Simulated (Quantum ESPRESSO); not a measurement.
# Li₂O: infrared lines

Li₂O (space group Fm3̄m, No. 225); a = 4.626 Å. The modes were computed with PBE in Quantum ESPRESSO, at the computed lattice constants. Each line is drawn with a width of 12 cm⁻¹, chosen for the plot; the lines are those of transverse modes, and the longitudinal ones of polar modes lie higher.

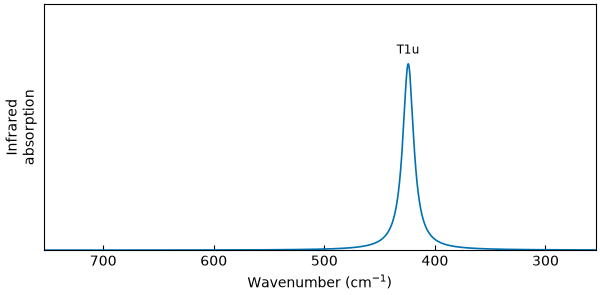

Of the 9 modes at the zone centre three are acoustic. The other 6 lie at two frequencies. Only the T1u mode at 424.1 cm⁻¹ shows in the infrared spectrum.

| frequency (cm⁻¹) | modes | symmetry | infrared (strongest = 100) |
| --- | --- | --- | --- |
| 424.1 | 3 | T1u | 100 |
| 520.4 | 3 | T2g | 0 |

Measured cost of this study's runs, whether or not they are used above (PBE, Li2O, 3 atoms, k-mesh 8×8×8, cutoff 55 Ry), on shared hosts:

| program | run | hardware | wall time |
| --- | --- | --- | --- |
| Quantum ESPRESSO's pw.x | SCF | 4 MPI ranks of AMD EPYC 9B45 (Zen 5) | 2.5 s |
| Quantum ESPRESSO's ph.x | phonons by linear response | 4 MPI ranks of AMD EPYC 9B45 (Zen 5) | 22 s |
| Quantum ESPRESSO's dynmat.x | zone-centre modes, IR and Raman | 1 thread of AMD EPYC 9B45 (Zen 5) | 0.54 s |

Each time is that of one step. Some steps read the files of earlier runs, which need not all be listed here.

[This study's Quantum ESPRESSO runs used version 7.5.]
